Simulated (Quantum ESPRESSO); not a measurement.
# Cr2HgS4: parallel and opposed starts, part 2 of 2

Does Cr2HgS4 prefer parallel or opposed moments?

Quantum ESPRESSO 7.5; PBE with U = 3.5 eV on Cr d (ortho-atomic projectors); plane waves with GBRV 1.5 PBE potentials, no spin-orbit coupling.

So far, absolute magnetization (μB): step 2 (run 1, typed as ferro ++++) 15.1.

## (3) Run 2 (antiferro ++−−)

Input file pw.in:

```
&CONTROL
  calculation = 'scf'
  prefix = 'pwscf'
  outdir = './tmp'
  pseudo_dir = './pseudo'
  disk_io = 'nowf'
  tprnfor = .true.
  tstress = .true.
/
&SYSTEM
  ibrav = 0
  celldm(1) = 8
  nat = 14
  ntyp = 4
  ecutwfc = 40
  ecutrho = 280
  nbnd = 82
  occupations = 'smearing'
  smearing = 'fd'
  degauss = 0.00734986
  nspin = 2
  starting_magnetization(1) = 0.2143
  starting_magnetization(2) = -0.2143
  starting_magnetization(3) = 0
  starting_magnetization(4) = 0
/
&ELECTRONS
  conv_thr = 2.8d-08
  electron_maxstep = 150
  mixing_beta = 0.3
/
ATOMIC_SPECIES
Cr1    51.9961 cr_pbe_v1.5.uspp.F.UPF
Cr2    51.9961 cr_pbe_v1.5.uspp.F.UPF
Hg    200.5920 hg_pbe_v1.uspp.F.UPF
S      32.0600 s_pbe_v1.4.uspp.F.UPF
CELL_PARAMETERS alat
   0.0000000000000    1.2165691978712    1.2165691978712
   1.2165691978712    0.0000000000000    1.2165691978712
   1.2165691978712    1.2165691978712    0.0000000000000
ATOMIC_POSITIONS crystal
Cr1     0.1250000000    0.1250000000    0.1250000000
Cr1     0.6250000000    0.1250000000    0.1250000000
Cr2     0.1250000000    0.1250000000    0.6250000000
Cr2     0.1250000000    0.6250000000    0.1250000000
Hg      0.5000000000    0.5000000000    0.5000000000
Hg      0.7500000000    0.7500000000    0.7500000000
S       0.8909255100    0.3272234700    0.8909255100
S       0.3590744900    0.3590744900    0.9227765300
S       0.3590744900    0.3590744900    0.3590744900
S       0.9227765300    0.3590744900    0.3590744900
S       0.8909255100    0.8909255100    0.8909255100
S       0.3272234700    0.8909255100    0.8909255100
S       0.3590744900    0.9227765300    0.3590744900
S       0.8909255100    0.8909255100    0.3272234700
K_POINTS automatic
6 6 6 0 0 0
HUBBARD {ortho-atomic}
U Cr1-3d 3.5000
U Cr2-3d 3.5000
```

Launch:

```
> OMP_NUM_THREADS=1 mpirun -n 4 pw.x -nk 4 -in pw.in > pw.out
```

What it wrote:

```text
[banner, memory and clock lines left out]
Program PWSCF v.7.5 starts

     Message from routine setup:
     using ibrav=0 with symmetry is DISCOURAGED, use correct ibrav instead

     bravais-lattice index     =            0
     lattice parameter (alat)  =       8.0000  a.u.
     unit-cell volume          =    1843.7855 (a.u.)^3
     number of atoms/cell      =           14
     number of atomic types    =            4
     number of electrons       =       128.00
     number of Kohn-Sham states=           82
     kinetic-energy cutoff     =      40.0000  Ry
     charge density cutoff     =     280.0000  Ry
     scf convergence threshold =      2.8E-08
     mixing beta               =       0.3000
     number of iterations used =            8  plain     mixing
     Exchange-correlation=  SLA  PW   PBX  PBC
                           (   1   4   3   4   0   0   0)
     Hubbard projectors: ortho-atomic
     Hubbard parameters of DFT+U (Dudarev formulation) in eV:
     U(Cr1-3d) =  3.5000
     U(Cr2-3d) =  3.5000

     Internal variables: lda_plus_u =T, lda_plus_u_kind = 0

     Internal variables: orbital_resolved =F, hub_pot_fix =F, apply_U = F

     celldm(1)=   8.000000  celldm(2)=   0.000000  celldm(3)=   0.000000
     celldm(4)=   0.000000  celldm(5)=   0.000000  celldm(6)=   0.000000

     crystal axes: (cart. coord. in units of alat)
               a(1) = (   0.000000   1.216569   1.216569 )
               a(2) = (   1.216569   0.000000   1.216569 )
               a(3) = (   1.216569   1.216569   0.000000 )

     reciprocal axes: (cart. coord. in units 2 pi/alat)
               b(1) = ( -0.410992  0.410992  0.410992 )
               b(2) = (  0.410992 -0.410992  0.410992 )
               b(3) = (  0.410992  0.410992 -0.410992 )

     PseudoPot. # 1 for Cr read from file:
     cr_pbe_v1.5.uspp.F.UPF
     Pseudo is Ultrasoft + core correction, Zval = 14.0

     PseudoPot. # 2 for Cr read from file:
     cr_pbe_v1.5.uspp.F.UPF
     Pseudo is Ultrasoft + core correction, Zval = 14.0

     PseudoPot. # 3 for Hg read from file:
     hg_pbe_v1.uspp.F.UPF
     Pseudo is Ultrasoft + core correction, Zval = 12.0

     PseudoPot. # 4 for S  read from file:
     s_pbe_v1.4.uspp.F.UPF
     Pseudo is Ultrasoft + core correction, Zval =  6.0

     atomic species   valence    mass     pseudopotential
     Cr1              14.00    51.99610     Cr( 1.00)
     Cr2              14.00    51.99610     Cr( 1.00)
     Hg               12.00   200.59200     Hg( 1.00)
     S                 6.00    32.06000     S ( 1.00)

     Starting magnetic structure
     atomic species   magnetization
     Cr1             0.214
     Cr2            -0.214
     Hg              0.000
     S               0.000

      8 Sym. Ops., with inversion, found ( 4 have fractional translation)

   Cartesian axes

     site n.     atom                  positions (alat units)
         1        Cr1    tau(   1) = (   0.3041423   0.3041423   0.3041423  )
         2        Cr1    tau(   2) = (   0.3041423   0.9124269   0.9124269  )
         3        Cr2    tau(   3) = (   0.9124269   0.9124269   0.3041423  )
         4        Cr2    tau(   4) = (   0.9124269   0.3041423   0.9124269  )
         5        Hg     tau(   5) = (   1.2165692   1.2165692   1.2165692  )
         6        Hg     tau(   6) = (   1.8248538   1.8248538   1.8248538  )
         7        S      tau(   7) = (   1.4819625   2.1677451   1.4819625  )
         8        S      tau(   8) = (   1.5594605   1.5594605   0.8736779  )
         9        S      tau(   9) = (   0.8736779   0.8736779   0.8736779  )
        10        S      tau(  10) = (   0.8736779   1.5594605   1.5594605  )
        11        S      tau(  11) = (   2.1677451   2.1677451   2.1677451  )
        12        S      tau(  12) = (   2.1677451   1.4819625   1.4819625  )
        13        S      tau(  13) = (   1.5594605   0.8736779   1.5594605  )
        14        S      tau(  14) = (   1.4819625   1.4819625   2.1677451  )

     number of k points=    46  Fermi-Dirac smearing, width (Ry)=  0.0073
                       cart. coord. in units 2pi/alat
        k(    1) = (   0.0000000   0.0000000   0.0000000), wk =   0.0046296
        k(    2) = (   0.0684986   0.0684986  -0.0684986), wk =   0.0185185
        k(    3) = (   0.1369973   0.1369973  -0.1369973), wk =   0.0185185
        k(    4) = (  -0.2054959  -0.2054959   0.2054959), wk =   0.0092593
        k(    5) = (   0.1369973   0.0000000  -0.0000000), wk =   0.0092593
        [... 41 further k-points ...]

     Dense  grid:   145631 G-vectors     FFT dimensions: (  80,  80,  80)

     Smooth grid:    62847 G-vectors     FFT dimensions: (  60,  60,  60)

     Check: negative core charge=   -0.000003
     Generating pointlists ...
     new r_m :   0.2360 (alat units)  1.8881 (a.u.) for type    1
     new r_m :   0.2360 (alat units)  1.8881 (a.u.) for type    2
     new r_m :   0.2450 (alat units)  1.9599 (a.u.) for type    3
     new r_m :   0.2360 (alat units)  1.8881 (a.u.) for type    4

     Initial potential from superposition of free atoms

     starting charge     123.9995, renormalised to     128.0000

     negative rho (up, down):  2.379E-03 2.379E-03

     STARTING HUBBARD OCCUPATIONS:

[...]
------------------------ ATOM    2 ------------------------
     Tr[ns(  2)] (up, down, total) =   4.27604  0.53806  4.81410
     Atomic magnetic moment for atom   2 =   3.73799
     [... lines left out ...]
     ------------------------ ATOM    3 ------------------------
     Tr[ns(  3)] (up, down, total) =   0.53808  4.27634  4.81443
     Atomic magnetic moment for atom   3 =  -3.73826
     [... lines left out ...]
     ------------------------ ATOM    4 ------------------------
     Tr[ns(  4)] (up, down, total) =   0.53808  4.27634  4.81443
     Atomic magnetic moment for atom   4 =  -3.73826
     [... lines left out ...]
     Number of occupied Hubbard levels =   19.2570

     negative rho (up, down):  2.160E-03 2.159E-03

     total energy              =   -1106.80960711 Ry
     estimated scf accuracy    <       9.90349847 Ry

     total magnetization       =    -0.00 Bohr mag/cell
     absolute magnetization    =    15.74 Bohr mag/cell

     iteration #  2     ecut=    40.00 Ry     beta= 0.30
     Davidson diagonalization with overlap
     ethr =  7.74E-03,  avg # of iterations =  2.8

     negative rho (up, down):  2.316E-03 2.316E-03

     total energy              =   -1109.79662226 Ry
     estimated scf accuracy    <       4.61185001 Ry

     total magnetization       =    -0.00 Bohr mag/cell
     absolute magnetization    =    12.87 Bohr mag/cell

     [... further iterations left out ...]

     iteration # 16     ecut=    40.00 Ry     beta= 0.30
     Davidson diagonalization with overlap
     ethr =  6.59E-10,  avg # of iterations =  4.0

     negative rho (up, down):  9.551E-03 9.550E-03

     total energy              =   -1110.34598172 Ry
     estimated scf accuracy    <       0.00000259 Ry

     total magnetization       =    -0.00 Bohr mag/cell
     absolute magnetization    =    14.33 Bohr mag/cell

     iteration # 17     ecut=    40.00 Ry     beta= 0.30
     Davidson diagonalization with overlap
     ethr =  6.59E-10,  avg # of iterations =  3.0

     negative rho (up, down):  9.553E-03 9.553E-03

     Magnetic moment per site  (integrated on atomic sphere of radius R)
     atom   1 (R=0.236)  charge= 11.8786  magn=  2.9147
     atom   2 (R=0.236)  charge= 11.8786  magn=  2.9147
     atom   3 (R=0.236)  charge= 11.8786  magn= -2.9147
     atom   4 (R=0.236)  charge= 11.8786  magn= -2.9147
     atom   5 (R=0.245)  charge=  9.1482  magn=  0.0000
     atom   6 (R=0.245)  charge=  9.1482  magn=  0.0000
     atom   7 (R=0.236)  charge=  4.1931  magn= -0.0448
     atom   8 (R=0.236)  charge=  4.1931  magn= -0.0448
     atom   9 (R=0.236)  charge=  4.1931  magn=  0.0448
     atom  10 (R=0.236)  charge=  4.1931  magn=  0.0448
     atom  11 (R=0.236)  charge=  4.1931  magn=  0.0448
     atom  12 (R=0.236)  charge=  4.1931  magn=  0.0448
     atom  13 (R=0.236)  charge=  4.1931  magn= -0.0448
     atom  14 (R=0.236)  charge=  4.1931  magn= -0.0448

     End of self-consistent calculation

     =================== HUBBARD OCCUPATIONS ===================
     ------------------------ ATOM    1 ------------------------
     Tr[ns(  1)] (up, down, total) =   3.82569  0.52913  4.35482
     Atomic magnetic moment for atom   1 =   3.29655
     [... lines left out ...]
     ------------------------ ATOM    2 ------------------------
     Tr[ns(  2)] (up, down, total) =   3.82569  0.52913  4.35482
     Atomic magnetic moment for atom   2 =   3.29655
     [... lines left out ...]
     ------------------------ ATOM    3 ------------------------
     Tr[ns(  3)] (up, down, total) =   0.52912  3.82570  4.35482
     Atomic magnetic moment for atom   3 =  -3.29659
     [... lines left out ...]
     ------------------------ ATOM    4 ------------------------
     Tr[ns(  4)] (up, down, total) =   0.52912  3.82570  4.35482
     Atomic magnetic moment for atom   4 =  -3.29659
     [... lines left out ...]
     Number of occupied Hubbard levels =   17.4193

     [... lines left out ...]
     the Fermi energy is     8.5926 ev

!    total energy              =   -1110.34598236 Ry
     estimated scf accuracy    <       0.00000002 Ry
     smearing contrib. (-TS)   =      -0.00013472 Ry
     internal energy E=F+TS    =   -1110.34584764 Ry

     The total energy is F=E-TS. E is the sum of the following terms:
     one-electron contribution =    -539.79013865 Ry
     hartree contribution      =     330.06839628 Ry
     xc contribution           =    -236.22094218 Ry
     ewald contribution        =    -664.91330138 Ry
     Hubbard energy            =       0.51013829 Ry

     total magnetization       =    -0.00 Bohr mag/cell
     absolute magnetization    =    14.33 Bohr mag/cell

     convergence has been achieved in  17 iterations

     negative rho (up, down):  9.553E-03 9.553E-03

     Forces acting on atoms (cartesian axes, Ry/au):

     atom    1 type  1   force =     0.00000000    0.00000000    0.00000000
     atom    2 type  1   force =    -0.00000000   -0.00000000    0.00000000
     atom    3 type  2   force =     0.00000000    0.00000000    0.00000000
     atom    4 type  2   force =     0.00000000    0.00000000    0.00000000
     atom    5 type  3   force =     0.00000580   -0.00000000    0.00000000
     atom    6 type  3   force =    -0.00000580   -0.00000000    0.00000000
     atom    7 type  4   force =     0.00556025   -0.00426160    0.00426160
     atom    8 type  4   force =    -0.00556025   -0.00426160    0.00426160
     atom    9 type  4   force =     0.00555678    0.00426514    0.00426514
     atom   10 type  4   force =     0.00555678   -0.00426514   -0.00426514
     atom   11 type  4   force =    -0.00555678   -0.00426514   -0.00426514
     atom   12 type  4   force =    -0.00555678    0.00426514    0.00426514
     atom   13 type  4   force =    -0.00556025    0.00426160   -0.00426160
     atom   14 type  4   force =     0.00556025    0.00426160   -0.00426160

     Total force =     0.023195     Total SCF correction =     0.000281

     Computing stress (Cartesian axis) and pressure

     negative rho (up, down):  9.553E-03 9.553E-03
          total   stress  (Ry/bohr**3)                   (kbar)     P=       35.59
   0.00025434  -0.00000000   0.00000000           37.41       -0.00        0.00
   0.00000000   0.00023576  -0.00000001            0.00       34.68       -0.00
   0.00000000  -0.00000001   0.00023576            0.00       -0.00       34.68
```

The job ended after 24 min (4 MPI ranks of Intel Xeon at 2.70GHz, shared host; peak memory 2.4 GiB; 1.6 h of CPU time).

Spin moment in the atom's sphere by atom:

```
atom  spin moment in the atom's sphere (μB)
 Cr1                                   2.91
 Cr2                                   2.91
 Cr3                                  -2.91
 Cr4                                  -2.91
 Hg5                                   0.00
 Hg6                                   0.00
  S7                                  -0.04
  S8                                  -0.04
  S9                                   0.04
 S10                                   0.04
 S11                                   0.04
 S12                                   0.04
 S13                                  -0.04
 S14                                  -0.04
```

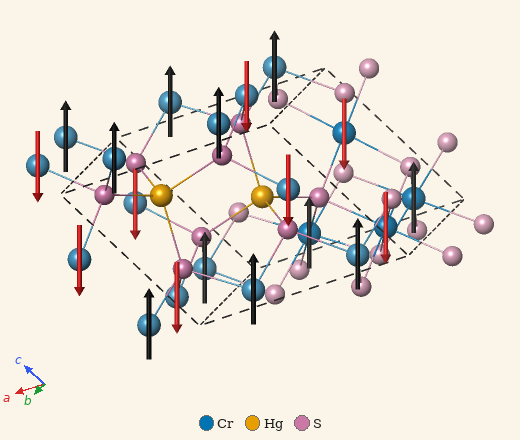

Spin moment in the atom's sphere as arrows, the longest 2.91 μB. Up and down stand for the sign. Arrows give size and sign along the axis of quantisation, drawn up and down the page. The two directions have two colours. Some periodic images of atoms are drawn too.

Read from the output:

```yaml
smearing_term_ts: 0.001833 eV
pressure: 3.559 GPa
magnetization: 0 μB
absolute_magnetization: 14.33 μB
final_state: antiferromagnetic
```

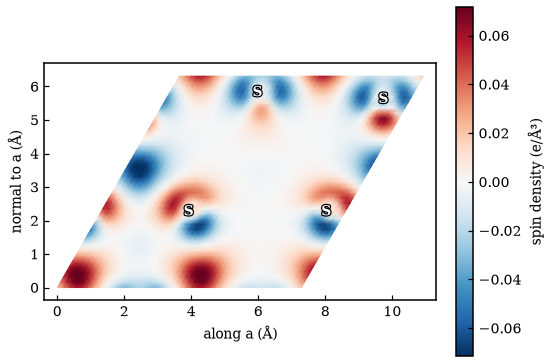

Spin density in the ac plane at fractional y = 0.327, with atoms of S within 0.2 Å of it.

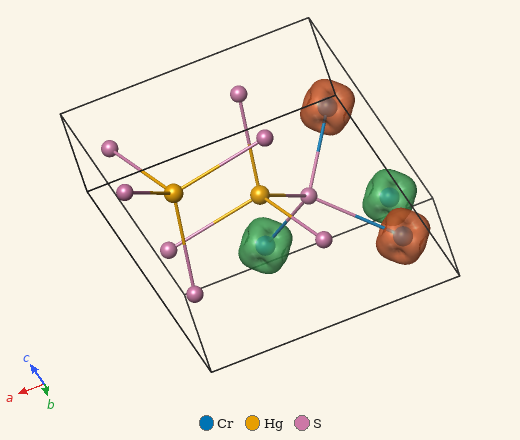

Surfaces of spin density = ±0.79 e/Å³, which hold about 50 % of the integral of its size. The two colours are the two signs. Bonds to atoms that aren't drawn are left out.

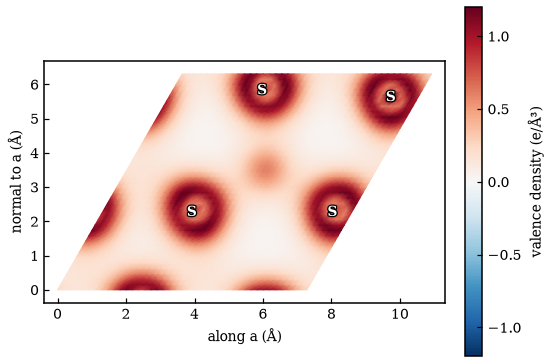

Valence density in the ac plane at fractional y = 0.327, with atoms of S within 0.2 Å of it. It is the smooth field of the valence electrons, not physical close to the nuclei.

## (4) Run 3 (ferri +++−)

pw.in: that of step 3 with these lines changed.

```diff
@@ -16,3 +16,3 @@
   ecutrho = 280
-  nbnd = 82
+  nbnd = 85
   occupations = 'smearing'
@@ -43,3 +43,3 @@
 Cr1     0.6250000000    0.1250000000    0.1250000000
-Cr2     0.1250000000    0.1250000000    0.6250000000
+Cr1     0.1250000000    0.1250000000    0.6250000000
 Cr2     0.1250000000    0.6250000000    0.1250000000
```

What it wrote:

```text
     [... lines left out ...]
Program PWSCF v.7.5 starts
     [... lines left out ...]
     number of atoms/cell      =           14
     [... lines left out ...]
     number of electrons       =       128.00
     number of Kohn-Sham states=           85
     kinetic-energy cutoff     =      40.0000  Ry
     charge density cutoff     =     280.0000  Ry
     scf convergence threshold =      2.8E-08
     [... lines left out ...]
     12 Sym. Ops., with inversion, found ( 6 have fractional translation)
     [... lines left out ...]
     number of k points=    32  Fermi-Dirac smearing, width (Ry)=  0.0073
     [... lines left out ...]
     iteration # 16     ecut=    40.00 Ry     beta= 0.30
     [... lines left out ...]
     Magnetic moment per site  (integrated on atomic sphere of radius R)
     atom   1 (R=0.236)  charge= 11.8807  magn=  2.9450
     atom   2 (R=0.236)  charge= 11.8807  magn=  2.9450
     atom   3 (R=0.236)  charge= 11.8807  magn=  2.9450
     atom   4 (R=0.236)  charge= 11.8762  magn= -2.8829
     atom   5 (R=0.245)  charge=  9.1481  magn= -0.0040
     atom   6 (R=0.245)  charge=  9.1481  magn= -0.0040
     atom   7 (R=0.236)  charge=  4.1915  magn= -0.1382
     atom   8 (R=0.236)  charge=  4.1930  magn= -0.0496
     atom   9 (R=0.236)  charge=  4.1930  magn= -0.0496
     atom  10 (R=0.236)  charge=  4.1930  magn= -0.0496
     atom  11 (R=0.236)  charge=  4.1930  magn= -0.0496
     atom  12 (R=0.236)  charge=  4.1930  magn= -0.0496
     atom  13 (R=0.236)  charge=  4.1915  magn= -0.1382
     atom  14 (R=0.236)  charge=  4.1930  magn= -0.0496
     [... lines left out ...]
     Tr[ns(  1)] (up, down, total) =   3.84121  0.51655  4.35777
     [... lines left out ...]
     Tr[ns(  2)] (up, down, total) =   3.84121  0.51655  4.35777
     [... lines left out ...]
     Tr[ns(  3)] (up, down, total) =   3.84121  0.51655  4.35777
     [... lines left out ...]
     Tr[ns(  4)] (up, down, total) =   0.54225  3.80885  4.35110
     [... lines left out ...]
     the Fermi energy is     8.5792 ev
!    total energy              =   -1110.35047979 Ry
     estimated scf accuracy    <       0.00000001 Ry
     smearing contrib. (-TS)   =      -0.00016881 Ry
     [... lines left out ...]
     total magnetization       =     6.00 Bohr mag/cell
     absolute magnetization    =    14.52 Bohr mag/cell
     convergence has been achieved in  16 iterations
     [... lines left out ...]
     Total force =     0.021587     Total SCF correction =     0.000164
     [... lines left out ...]
          total   stress  (Ry/bohr**3)                   (kbar)     P=       35.60
     [... lines left out ...]
```

Run time: 13 min. Hardware: 4 MPI ranks; peak memory 2.1 GiB; 51 min of CPU time.

Spin moment in the atom's sphere by atom:

```
atom  spin moment in the atom's sphere (μB)
 Cr1                                   2.94
 Cr2                                   2.94
 Cr3                                   2.94
 Cr4                                  -2.88
 Hg5                                   0.00
 Hg6                                   0.00
  S7                                  -0.14
  S8                                  -0.05
  S9                                  -0.05
 S10                                  -0.05
 S11                                  -0.05
 S12                                  -0.05
 S13                                  -0.14
 S14                                  -0.05
```

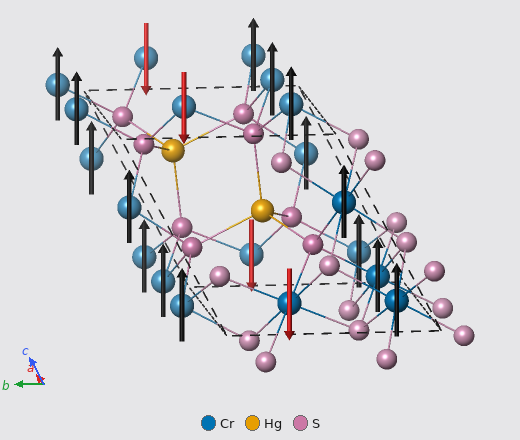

Spin moment in the atom's sphere as arrows, the longest 2.94 μB. Up and down stand for the sign. Arrows give size and sign along the axis of quantisation, drawn up and down the page. The two directions have two colours. Some periodic images of atoms are drawn too.

Numbers from this step:

```yaml
smearing_term_ts: 0.002297 eV
pressure: 3.560 GPa
magnetization: 6 μB
absolute_magnetization: 14.52 μB
final_state: ferrimagnetic
```

## (5) Ranking

An order is kept where moments of 0.15 μB or more survive with the typed signs; meshes match where a doubled cell samples the same k points as the first cell.

Ferrimagnetic means that a moment over 0.15 μB on a transition or rare-earth metal, induced ones included, opposes the net moment. Orders:

```
         start        final state  typed order kept  energy over the lowest (meV a seeded atom)  largest site moment (μB)  net moment (μB a cell of the first run)  mesh matched  CPU time (s)
    ferro ++++      ferromagnetic               yes                                           0                     2.975                                       12           yes          1960
antiferro ++--  antiferromagnetic               yes                                       61.38                     2.915                                        0           yes          5730
    ferri +++-      ferrimagnetic               yes                                       46.08                     2.945                                        6           yes          3078
```

## (6) Occupations of the corrected shells in the lowest state

Occupations of the Hubbard shells:

```
block  type  shell  spin  electrons             occupation numbers
    1    Cr     3d    up      3.856  0.463 0.463 0.969 0.980 0.980
    1    Cr     3d  down     0.5041  0.033 0.033 0.038 0.200 0.200
    2    Cr     3d    up      3.856  0.463 0.463 0.969 0.980 0.980
    2    Cr     3d  down     0.5041  0.033 0.033 0.038 0.200 0.200
    3    Cr     3d    up      3.856  0.463 0.463 0.969 0.980 0.980
    3    Cr     3d  down     0.5041  0.033 0.033 0.038 0.200 0.200
    4    Cr     3d    up      3.856  0.463 0.463 0.969 0.980 0.980
    4    Cr     3d  down     0.5041  0.033 0.033 0.038 0.200 0.200
```

## (7) Results

- lowest state found: ferromagnetic (from ferro ++++)
- largest site moment: 2.97 μB
- next state with moments: ferrimagnetic, 46.1 meV a seeded atom higher

**Reading.** Only these 3 starts were compared; other wavevectors, canted and longer-period orders were not. Energies are free energies at an electronic temperature of 1160 K, which lowers moments and differences where the moments are itinerant.

[Logs and program files are shortened in this print: banners, set-up blocks, solver, clock and traceback lines can be left out without a mark of their own.]

[Logs are printed without paths, hosts, clocks, repeated set-up lines and the standing remarks that a program may print on its own settings, such as how far it seeks lower states.]

[Hosts, paths, dates, database ids (printed as entryN), source tags and the programs' standing remarks are cut or masked in the printed files.]

[Where a cell is said to come from a database of computed structures, the database is the Materials Project.]
